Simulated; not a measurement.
# Bond lengths in Sc₀.₁₉₄Al₀.₈₀₆N

A wurtzite-type alloy, Sc₀.₁₉₄Al₀.₈₀₆N, in a cell of 72 atoms. Computed with PBE (a plane-wave cutoff of 420 eV and 2 × 2 × 2 k-points). The mixed sites were filled at random, and cell and atoms were relaxed.

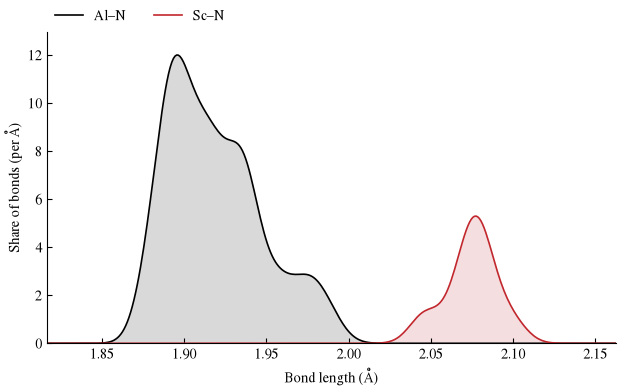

Al–N bonds average 1.919 Å and Sc–N bonds 2.074 Å. That is a difference of 0.16 Å between atoms that share one kind of site, so the atoms round them have to move. The mean over all bonds is 1.949 Å, though only 8 % of them come within 0.01 Å of it. The curves are smoothed by 0.009 Å.

The run (cell relaxation, PBE, Sc7Al29N36, 72 atoms, k-mesh 2×2×2, cutoff 420 eV) took 2.4 min on 8 threads of Intel Xeon at 2.70GHz, shared host.
